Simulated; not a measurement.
# V_C-V_C in C (Fd-3m), charge 0

How does the lattice of C (Fd-3m) respond to V_C-V_C at charge 0, and which states lie at the filling edge? The model is a cell of 128 host atoms with 2 C taken out.

Program: an electronic-structure code. Level of theory: plane-wave PAW DFT, PBEsol; relaxation and single points of a defect supercell. Results are calculated unless marked as measured.

## 1. The structure

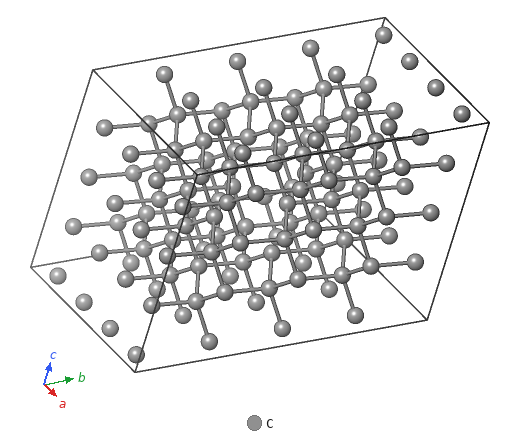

The starting structure, seen slightly off an axis (carbon grey). Bonds to atoms that aren't drawn are left out.

The cell holds 126 atoms: 126 C. Cell: a = 10.052 Å, b = 10.052 Å, c = 10.052 Å, α = 60.0°, β = 60.0°, γ = 60.0°. It derives from C (space group Fd-3m). Nearest the centre at fractional (0.406, 0.531, 0.531): C53 at 1.94 Å, C84 at 1.94 Å, C83 at 1.94 Å, C54 at 1.94 Å, C77 at 1.94 Å, C60 at 1.94 Å, C55 at 2.63 Å, C76 at 2.63 Å.

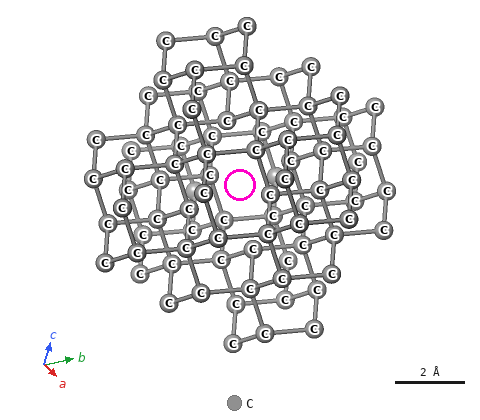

The atoms within 5 Å of the centre. A ring marks the centre wherever it is empty.

The host's dielectric constants go in as inputs: 5.87 for the electrons alone, 5.87 with the ions, from a response run on this crystal (DFPT, PBEsol) at that run's own cell.

The cell's shortest repeat is 10.1 Å.

The run is spin-polarised, with the moment locked to 2 μB.

## 2. Geometry, PBEsol

Random displacements of about 0.05 Å break the site symmetry at the start, so that the relaxation can reach a distorted minimum if there is one. Forces are taken at one point at (¼, ¼, ¼). The moment is locked at 2 μB to get this spin state; other moments, where tried, are runs of their own.

Input file q0_M2.relax/input.yaml:

```yaml
crystal:
  lattice:
    - [0.0, 7.10752372, 7.10752372]
    - [7.10752372, 0.0, 7.10752372]
    - [7.10752372, 7.10752372, 0.0]
  atoms:
    - { symbol: C, position: [0.0, 0.0, 0.0] }
    - { symbol: C, position: [0.0625, 0.0625, 0.0625] }
[... 13 atom lines left out ...]
    - { symbol: C, position: [0.0625, 0.3125, 0.8125] }
[... 5 atom lines left out ...]
    - { symbol: C, position: [0.0625, 0.5625, 0.5625] }
    - { symbol: C, position: [0.0, 0.5, 0.75] }
    - { symbol: C, position: [0.0625, 0.5625, 0.8125] }
[... 4 atom lines left out ...]
    - { symbol: C, position: [0.0, 0.75, 0.5] }
    - { symbol: C, position: [0.0625, 0.8125, 0.5625] }
    - { symbol: C, position: [0.0, 0.75, 0.75] }
[... 3 atom lines left out ...]
    - { symbol: C, position: [0.25, 0.0, 0.25] }
[... 1 atom line left out ...]
    - { symbol: C, position: [0.25, 0.0, 0.5] }
[... 3 atom lines left out ...]
    - { symbol: C, position: [0.25, 0.25, 0.0] }
[... 4 atom lines left out ...]
    - { symbol: C, position: [0.3125, 0.3125, 0.5625] }
    - { symbol: C, position: [0.25, 0.25, 0.75] }
    - { symbol: C, position: [0.3125, 0.3125, 0.8125] }
    - { symbol: C, position: [0.25, 0.5, 0.0] }
[... 1 atom line left out ...]
    - { symbol: C, position: [0.25, 0.5, 0.25] }
    - { symbol: C, position: [0.3125, 0.5625, 0.3125] }
    - { symbol: C, position: [0.25, 0.5, 0.5] }
    - { symbol: C, position: [0.25, 0.5, 0.75] }
    - { symbol: C, position: [0.3125, 0.5625, 0.8125] }
[... 2 atom lines left out ...]
    - { symbol: C, position: [0.25, 0.75, 0.25] }
    - { symbol: C, position: [0.3125, 0.8125, 0.3125] }
    - { symbol: C, position: [0.25, 0.75, 0.5] }
    - { symbol: C, position: [0.3125, 0.8125, 0.5625] }
    - { symbol: C, position: [0.25, 0.75, 0.75] }
[... 12 atom lines left out ...]
    - { symbol: C, position: [0.5625, 0.3125, 0.3125] }
    - { symbol: C, position: [0.5, 0.25, 0.5] }
    - { symbol: C, position: [0.5625, 0.3125, 0.5625] }
    - { symbol: C, position: [0.5, 0.25, 0.75] }
    - { symbol: C, position: [0.5625, 0.3125, 0.8125] }
[... 2 atom lines left out ...]
    - { symbol: C, position: [0.5, 0.5, 0.25] }
    - { symbol: C, position: [0.5625, 0.5625, 0.3125] }
    - { symbol: C, position: [0.5625, 0.5625, 0.5625] }
    - { symbol: C, position: [0.5, 0.5, 0.75] }
    - { symbol: C, position: [0.5625, 0.5625, 0.8125] }
[... 1 atom line left out ...]
    - { symbol: C, position: [0.5625, 0.8125, 0.0625] }
    - { symbol: C, position: [0.5, 0.75, 0.25] }
    - { symbol: C, position: [0.5625, 0.8125, 0.3125] }
    - { symbol: C, position: [0.5, 0.75, 0.5] }
    - { symbol: C, position: [0.5625, 0.8125, 0.5625] }
[... 13 atom lines left out ...]
    - { symbol: C, position: [0.8125, 0.3125, 0.3125] }
    - { symbol: C, position: [0.75, 0.25, 0.5] }
    - { symbol: C, position: [0.8125, 0.3125, 0.5625] }
[... 4 atom lines left out ...]
    - { symbol: C, position: [0.75, 0.5, 0.25] }
    - { symbol: C, position: [0.8125, 0.5625, 0.3125] }
    - { symbol: C, position: [0.75, 0.5, 0.5] }
[... 10 atom lines left out ...]
    - { symbol: C, position: [0.8125, 0.8125, 0.8125] }
  host:
    repeats: [4, 4, 4]
    atoms:
      - { symbol: C, position: [0.0, 0.0, 0.0] }
      - { symbol: C, position: [0.25, 0.25, 0.25] }
basis:
  ecutwfc: 420
  xc_grid: 2
hamiltonian:
  xc: pbesol
  pseudopotentials: { kind: paw, paw: { folder: soft_1 }, xc_functional: pbe }
kpoints:
  mp_grid: { grid: [1, 1, 1], shift: [0.25, 0.25, 0.25] }
magnetization:
  spin_polarized: true
  initial_magnetization: 2
  spin_locking: { lock_magnetization: hard }
scf:
  occupations: { method: fixed }
  max_iter: 80
output:
  forces: true
  charged_corrections:
    epsilon: 5.87
    static_epsilon: 5.87
    defect_position: [0.40625, 0.53125, 0.53125]
relax:
  f_tol: 0.02
  max_steps: 80
  random_displacement: { amplitude: 0.05, seed: 7018 }
checkpoint:
  write: "../q0_M2.relax.run"
  compress: false
  write_wavefunctions: true
  write_every: 100000
```

Started as:

```console
$ dft run input.yaml --threads 4 --pin off --max-ram 15073MiB --backend cpu --events-out ev --progress --plain --runs-dir out
```

Numbers of over 12 decimals in the logs are rounded to 6 here.

Output:

```text
[... repeated set-up lines and file paths are left out, and long positions are rounded to six places ...]
Engine: dft, aarch64-unknown-linux-gnu
Pseudopotentials: kind: paw
Pseudopotential: C, paw, valence charge 4, recommended cutoff 420 eV (normal), soft_1/C.paw
Functional definition: PBEsol
  exchange = pbesol_x
  correlation = pbesol_c
Crystal: 126 atoms, lattice volume = 718.100 Å³
Basis set: ecut = 420 eV, 14163 PW (Γ), exchange–correlation on 144×144×144 points (8 copies of the dense FFT grid, shifted against one another)
Bands: 379, of which v1, the nominal top of the filled ones, is band 252 counted from 1 (251 counted from 0)
Symmetry: 1 space group operations
k-points: 1
Non-local potential: C, projectors of the file, l = 0: 2, l = 1: 2, l = 2: 1
PAW form: soft (Blöchl's): semilocal exchange-correlation on the pseudo side does not see the compensation charge
PAW frozen core: C, regenerated for the run's functional, and the local potential with it (the file was generated under x = pbe(κ = 0.804, μ = 0.219515), c = pbe(β = 0.066725))
PAW one-centre angular grid: C, 110 points (default); XC on 64 Gauss nodes
Initial density: superposition of atomic densities (chi_scale 0.1, normalization cell)
Starting moments: Σ|m| = 2 μB on 126 of 126 sites
Initial wavefunctions: pseudopotential atomic-orbital guess
Functional: x = pbesol(κ = 0.804, μ = 0.123457), c = pbesol(β = 0.046)
SCF iter   1: F=—  HF=-31096.124904 eV  |F-HF|=—  |Δ(HF+E_count)|=         —  Δρ=6.96e-2 (↑6.88e-2 ↓6.96e-2)  dr2=9.52e1  dr2_m=2.93e-1  M=2.000 μB ∫|m|=2.002 μB  β_m=0.30  ethr=3.10e-3  ⟨swp⟩=5.0  Hψ=2561  notcnv=0  defer=248
preconditioner: auto → Resta (q_TF=auto, 2.572 Å⁻¹)  ε∞=4.3  [insulator: Δε(μ)=0.706 eV  Ē_g=17.077 eV  n_scr=180 (ndim 8)  ℏωp=31.1 eV  f_vac=0.000  ε∞_Penn≈4.3]
spin=Collinear: Resta preconditioning applied to the charge; magnetization (m = ρ↑ − ρ↓) channel mixes plain (no charge-response kernel on spin).
SCF iter   2: F=—  HF=-31078.967786 eV  |F-HF|=—  |Δ(HF+E_count)|=    1.72e1  Δρ=5.04e-2 (↑4.99e-2 ↓5.04e-2)  dr2=5.06e1  dr2_m=1.58e-1  M=2.000 μB ∫|m|=2.010 μB  β_m=0.65  ethr=3.10e-3  ⟨swp⟩=3.0  Hψ=1281  notcnv=0  defer=250
SCF iter   3: F=—  HF=-31059.589537 eV  |F-HF|=—  |Δ(HF+E_count)|=    1.94e1  Δρ=6.57e-3 (↑6.57e-3 ↓4.38e-3)  dr2=9.02e-1  dr2_m=2.54e-2  M=2.000 μB ∫|m|=2.125 μB  β_m=0.64  ethr=3.10e-3  ⟨swp⟩=3.0  Hψ=1029  notcnv=0  defer=250
SCF iter   4: F=—  HF=-31059.596656 eV  |F-HF|=—  |Δ(HF+E_count)|=   7.12e-3  Δρ=3.49e-3 (↑3.49e-3 ↓2.40e-3)  dr2=2.26e-1  dr2_m=7.34e-3  M=2.000 μB ∫|m|=2.138 μB  β_m=0.67  ethr=1.79e-4  ⟨swp⟩=3.0  Hψ=869  notcnv=0  defer=250
SCF iter   5: F=—  HF=-31059.631808 eV  |F-HF|=—  |Δ(HF+E_count)|=   3.52e-2  Δρ=1.64e-3 (↑1.64e-3 ↓1.13e-3)  dr2=5.18e-2  dr2_m=1.35e-3  M=2.000 μB ∫|m|=2.146 μB  β_m=0.66  ethr=4.49e-5  ⟨swp⟩=4.0  Hψ=957  notcnv=0  defer=250
SCF iter   6: F=—  HF=-31059.637531 eV  |F-HF|=—  |Δ(HF+E_count)|=   5.72e-3  Δρ=5.99e-4 (↑5.99e-4 ↓4.32e-4)  dr2=7.85e-3  dr2_m=2.16e-4  M=2.000 μB ∫|m|=2.150 μB  β_m=0.60  ethr=1.03e-5  ⟨swp⟩=3.0  Hψ=742  notcnv=0  defer=250
SCF iter   7: F=—  HF=-31059.637895 eV  |F-HF|=—  |Δ(HF+E_count)|=   3.64e-4  Δρ=1.33e-4 (↑1.33e-4 ↓1.29e-4)  dr2=2.58e-4  dr2_m=2.09e-5  M=2.000 μB ∫|m|=2.153 μB  β_m=0.63  ethr=1.56e-6  ⟨swp⟩=3.0  Hψ=1251  notcnv=0  defer=250
SCF iter   8: F=—  HF=-31059.638121 eV  |F-HF|=—  |Δ(HF+E_count)|=   2.26e-4  Δρ=5.59e-5 (↑5.59e-5 ↓4.67e-5)  dr2=1.70e-5  dr2_m=9.38e-6  M=2.000 μB ∫|m|=2.154 μB  β_m=0.82  ethr=5.12e-8  ⟨swp⟩=2.0  Hψ=1017  notcnv=0  defer=250
SCF iter   9: F=—  HF=-31059.638158 eV  |F-HF|=—  |Δ(HF+E_count)|=   3.68e-5  Δρ=2.22e-5 (↑2.22e-5 ↓1.86e-5)  dr2=3.27e-6  dr2_m=2.18e-6  M=2.000 μB ∫|m|=2.155 μB  β_m=0.88  ethr=1.98e-9  ⟨swp⟩=4.0  Hψ=1808  notcnv=0
SCF iter  10: F=—  HF=-31059.638162 eV  |F-HF|=—  |Δ(HF+E_count)|=   3.35e-6  Δρ=1.62e-5 (↑1.62e-5 ↓6.08e-6)  dr2=1.58e-6  dr2_m=7.30e-7  M=2.000 μB ∫|m|=2.155 μB  β_m=0.94  ethr=6.48e-10  ⟨swp⟩=3.5  Hψ=1506  notcnv=0
SCF iter  11: F=-31059.638161 eV  HF=-31059.638163 eV  |F-HF|=1.33e-6  |Δ(HF+E_count)|=   1.14e-6  Δρ=6.39e-6 (↑6.10e-6 ↓6.39e-6)  dr2=1.62e-6  dr2_m=3.86e-8  M=2.000 μB ∫|m|=2.155 μB  ethr=3.14e-10  ⟨swp⟩=3.0  Hψ=1423  notcnv=0
SCF 1 converged in 11 iterations: F = -31059.638161 eV  dr2 = 1.62e-6
  greatest PAW one-centre occupation: 0.670 electrons in one spin orbital (limit 2), on the C atom at site 82 (counted from 0), in its partial waves of l = 0
relax step   1: F+E_penalty+E_count = -31059.63816133 eV  Δ(F+E_penalty+E_count) = +0.000e0 eV  max|allowed force component| = 3.637e0 eV/Å  Δτ_max = 0.0000 Å  (11 SCF iters, dr2 threshold 1.00e-5 eV, accepted)
[... the SCF cycles and remarks between the steps are left out from here to the last step ...]
relax step   2: F+E_penalty+E_count = -31066.05187247 eV  Δ(F+E_penalty+E_count) = -6.414e0 eV  max|allowed force component| = 1.627e0 eV/Å  Δτ_max = 0.0920 Å  (8 SCF iters, dr2 threshold 1.00e-4 eV, accepted)
relax step   3: F+E_penalty+E_count = -31067.43105057 eV  Δ(F+E_penalty+E_count) = -1.379e0 eV  max|allowed force component| = 1.688e-1 eV/Å  Δτ_max = 0.0472 Å  (9 SCF iters, dr2 threshold 1.00e-4 eV, accepted)
relax step   4: F+E_penalty+E_count = -31067.43934387 eV  Δ(F+E_penalty+E_count) = -8.293e-3 eV  max|allowed force component| = 4.088e-2 eV/Å  Δτ_max = 0.0135 Å  (9 SCF iters, dr2 threshold 1.78e-6 eV, accepted)
relax step   5: F+E_penalty+E_count = -31067.43963468 eV  Δ(F+E_penalty+E_count) = -2.908e-4 eV  max|allowed force component| = 3.268e-2 eV/Å  Δτ_max = 0.0027 Å  (9 SCF iters, accepted)
SCF iter   1: F=—  HF=-31067.440686 eV  |F-HF|=—  |Δ(HF+E_count)|=         —  Δρ=6.99e-5 (↑6.99e-5 ↓6.85e-5)  dr2=8.68e-5  dr2_m=1.15e-6  M=2.000 μB ∫|m|=2.179 μB  β_m=0.30  ethr=1.51e-7  ⟨swp⟩=4.0  Hψ=1428  notcnv=0  defer=248
SCF iter   2: F=—  HF=-31067.439967 eV  |F-HF|=—  |Δ(HF+E_count)|=   7.19e-4  Δρ=4.88e-5 (↑4.88e-5 ↓4.77e-5)  dr2=3.70e-5  dr2_m=7.35e-7  M=2.000 μB ∫|m|=2.179 μB  β_m=0.57  ethr=1.72e-8  ⟨swp⟩=1.0  Hψ=774  notcnv=0  defer=242
SCF iter   3: F=—  HF=-31067.439956 eV  |F-HF|=—  |Δ(HF+E_count)|=   1.03e-5  Δρ=3.11e-5 (↑3.11e-5 ↓1.21e-5)  dr2=2.05e-5  dr2_m=1.01e-6  M=2.000 μB ∫|m|=2.179 μB  β_m=0.47  ethr=7.34e-9  ⟨swp⟩=2.0  Hψ=877  notcnv=0  defer=242
SCF iter   4: F=—  HF=-31067.439954 eV  |F-HF|=—  |Δ(HF+E_count)|=   2.13e-6  Δρ=3.60e-6 (↑3.60e-6 ↓3.26e-6)  dr2=2.64e-7  dr2_m=1.75e-8  M=2.000 μB ∫|m|=2.179 μB  β_m=0.55  ethr=4.07e-9  ⟨swp⟩=2.0  Hψ=570  notcnv=0  defer=242
iter 5 did not close the SCF: its close was put off for a magnetic moment that had not settled (scf_convergence_deferred on its scf_iter line)
SCF iter   5: F=-31067.439954 eV  HF=-31067.439954 eV  |F-HF|=4.84e-9  |Δ(HF+E_count)|=   3.33e-8  Δρ=1.14e-6 (↑1.11e-6 ↓1.14e-6)  dr2=2.13e-8  dr2_m=1.98e-9  M=2.000 μB ∫|m|=2.179 μB  β_m=0.65  ethr=1.98e-11  ⟨swp⟩=4.0  Hψ=1793  notcnv=0
SCF iter   6: F=-31067.439954 eV  HF=-31067.439954 eV  |F-HF|=5.39e-9  |Δ(HF+E_count)|=   3.14e-9  Δρ=6.67e-7 (↑6.67e-7 ↓4.65e-7)  dr2=8.71e-9  dr2_m=7.20e-10  M=2.000 μB ∫|m|=2.179 μB  ethr=4.23e-12  ⟨swp⟩=1.0  Hψ=1657  notcnv=0
SCF 6 converged in 6 iterations: F = -31067.439954 eV  dr2 = 8.71e-9
relax step   6: F+E_penalty+E_count = -31067.43995423 eV  Δ(F+E_penalty+E_count) = -3.195e-4 eV  max|allowed force component| = 2.217e-3 eV/Å  Δτ_max = 0.0010 Å  (6 SCF iters, accepted)
NSCF: frozen V_eff on 1 k-points
the band table was solved once a step of the walk had ended and its energy, with any forces and stress, was formed, with the checks that follow a solve (3699 applications of the Hamiltonian). They found nothing against the state; [...]
SCF converged after 6 iterations
Stability checked in part: among states of this total moment the steps that led to this state did not find it unstable. No probe was made; neither looks for a lower state of another moment (fixed_total_moment; see scf.lower_state_search)
Magnetization: 2.0000 μB (253.0000 up, 251.0000 down)
Absolute magnetization: 2.1827 μB (∫|ρ↑−ρ↓|, with the PAW one-centre terms)
Spin contamination: 0.0132 ħ² per cell (⟨S²⟩ above its minimum at these occupations)
Per-site moments (μB) at R_I (Å): [(0.000325004, 0.634590), (0.000442032, 0.634520), (0.000616084, 0.634488), [... 123 left out ...]
Free energy (F): -31067.439954 eV
Harris-Foulkes:  -31067.439954 eV  (|F-HF|=5.39e-9)
Internal energy: -31067.439954 eV  (E = F + TS)
E sigma→0 (E₀):  -31067.439954 eV
Fermi energy:    14.213138 (↑ 14.213138, ↓ 12.917082) eV
--- Per-component energies (eV) ---
  E_band       = 2111.154334
  E_kinetic    = 11327.574674
  E_local      = -7491.075774  (includes V_loc(G=0)·N_el)
  E_nonlocal   = 2896.924531
  E_hartree    = 1879.916086
  E_xc         = -5971.775847
  E_vxc        = -7397.804580  (∫ρ·V_xc dr)
  E_paw        = -12106.043387  (= ΣΔE_a)
  E_vpaw       = -984.299472  (= ΣTr[D̂ρ^β])
  E_aug_tail   = 0.002556  (compensation charges beyond the density's cutoff)
  E_ewald      = -21605.621456
  E_core_change = 2.658661  (= ΣΔE_core)
  E_smearing   = -0.000000  (= −TS)
  E_closure    = 0.000000  (closes the sum)
  Σ components = -31067.439954   (vs F -31067.439954, Δ=0.00e0)
--- Forces (eV/Å), atoms counted from 1 ---
  atom   1  C      0.00027401     0.00054115    -0.00063738
  atom   2  C     -0.00008439     0.00014765     0.00024668
  [... 50 atoms left out ...]
  atom  53  C     -0.00054745    -0.00054128    -0.00172686
  atom  54  C     -0.00030044     0.00170641     0.00009808
  [... 4 atoms left out ...]
  atom  59  C     -0.00012368    -0.00205616     0.00162764
  atom  60  C     -0.00122501     0.00138673    -0.00104649
  atom  61  C      0.00130097     0.00003000     0.00178890
  [... 15 atoms left out ...]
  atom  77  C      0.00089191     0.00103431     0.00057428
  [... 5 atoms left out ...]
  atom  83  C     -0.00043836     0.00069945     0.00079894
  atom  84  C     -0.00154978    -0.00020633    -0.00038664
  atom  85  C     -0.00042152     0.00069417    -0.00065257
  [... 5 atoms left out ...]
  atom  91  C      0.00005665    -0.00046586    -0.00040833
  [... 35 atoms left out ...]
  max |Σ_I F_I| component: 5.08e-5 eV/Å
--- Band table (eV) ---
  k-point 0 ↑: bands = ["-8.3139", "-7.4551", "-6.9178", "-6.8869", [... 371 left out ...] "24.0353", "24.0663", "24.0739", "24.1466"]
  k-point 0 ↓: bands = ["-8.3009", "-7.4420", "-6.9029", "-6.8761", [... 371 left out ...] "24.0567", "24.0881", "24.0944", "24.1696"]
--- Relaxed structure (6 steps of the walk, 6 accepted, 0 SCFs on fresh bases) ---
  F+E_penalty+E_count = -31067.43995423 eV   max|allowed force component| = 2.217e-3 eV/Å
  atoms:
    - { symbol: C, position: [0.000157, -0.000138, -0.000436] }
    - { symbol: C, position: [0.062739, 0.062417, 0.062123] }
    [... 50 atoms left out ...]
    - { symbol: C, position: [0.245684, 0.496985, 0.496689] }
    - { symbol: C, position: [0.245225, 0.496861, 0.760262] }
    [... 4 atoms left out ...]
    - { symbol: C, position: [0.312857, 0.809584, 0.314399] }
    - { symbol: C, position: [0.245226, 0.760580, 0.496557] }
    - { symbol: C, position: [0.312790, 0.809806, 0.562287] }
    [... 15 atoms left out ...]
    - { symbol: C, position: [0.567631, 0.301736, 0.565132] }
    [... 5 atoms left out ...]
    - { symbol: C, position: [0.567629, 0.565434, 0.301439] }
    - { symbol: C, position: [0.567187, 0.565325, 0.565024] }
    - { symbol: C, position: [0.499871, 0.499589, 0.747266] }
    [... 5 atoms left out ...]
    - { symbol: C, position: [0.499873, 0.747566, 0.499288] }
    [... 35 atoms left out ...]
```

It took 4.1 min on 4 threads of Arm Neoverse V2, shared host; peak memory 3.2 GiB; 16 min of CPU time.

The steps of the relaxation:

```tsv
step	energy less that of the first step (eV)	largest force component (eV/Å)
1	0.0000	3.6368
2	-6.4137	1.6268
3	-7.7929	0.1688
4	-7.8012	0.0409
5	-7.8015	0.0327
6	-7.8018	0.0022
```

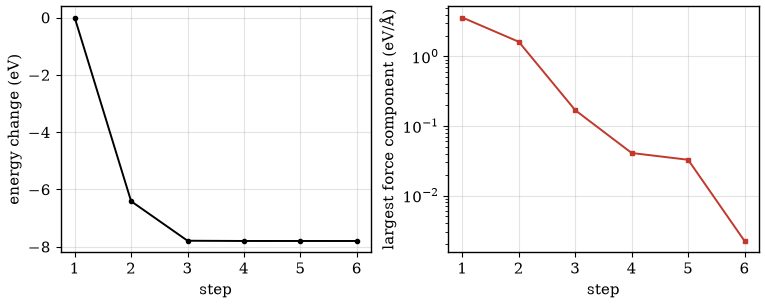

Energy and largest force along the relaxation.

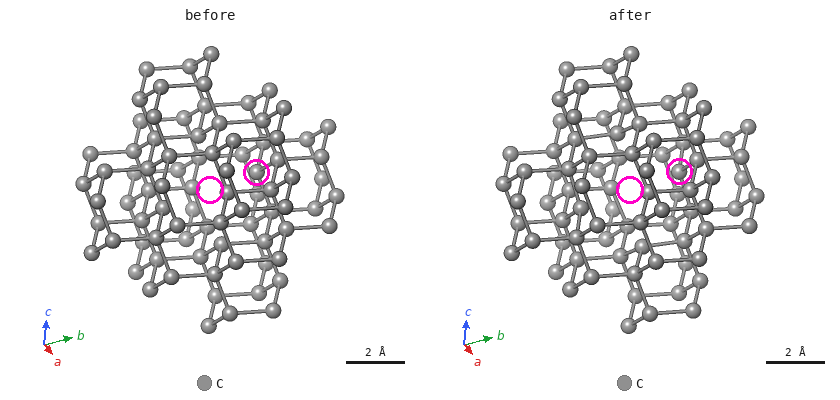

Before and after: the atoms that start within 5 Å of the centre. C60, which moves most, is ringed if it is among them. A ring with no atom in it marks the empty centre.

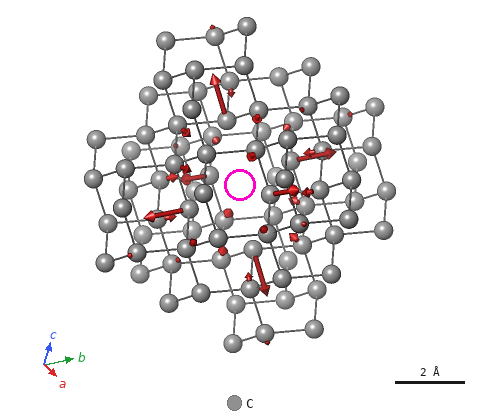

Displacements in the relaxation from the typed sites near the centre, exaggerated, the mean shift taken out; the longest in the cell stands for 0.09 Å. A ring marks the centre wherever it is empty.

The atoms that moved most (Å, from the sites as typed, ahead of the random displacement, the mean shift of all atoms taken out):

```tsv
atom	dx	dy	dz	length
C60	0.054	-0.057	0.041	0.089
C77	-0.054	0.057	-0.041	0.088
C54	0.054	0.041	-0.057	0.088
C83	-0.054	-0.041	0.057	0.088
C84	0.042	0.053	0.053	0.085
C53	-0.041	-0.053	-0.053	0.085
C52	0.019	0.019	0.004	0.027
C46	0.019	0.004	0.019	0.027
```

The largest force component ends at 0.0022 eV/Å, within the tolerance of 0.02 eV/Å. The energy fell by 7.80 eV, counted from the randomly displaced start.

Neighbours of the ideal centre at the end:

```tsv
atom	distance (Å)
C84	2.017
C54	2.019
C53	2.020
C60	2.021
C77	2.023
C83	2.025
C85	2.599
C91	2.600
C55	2.600
C48	2.601
C61	2.602
C78	2.602
C46	2.603
C59	2.604
C52	2.605
C89	2.605
```

(Continued in part 2 of 2.)

[Logs are printed without paths, hosts, clocks, repeated set-up lines and the standing remarks that a program may print on its own settings, such as how far it seeks lower states.]

[Hosts, paths, dates, database ids (printed as entryN), source tags and the programs' standing remarks are cut or masked in the printed files.]

[A defect's name tells the site on which it was built; relaxed atoms can leave that site.]

[For some hosts the program warned that the k-mesh of the response run may be too coarse for force constants and the static dielectric constant; such warnings are not shown here.]
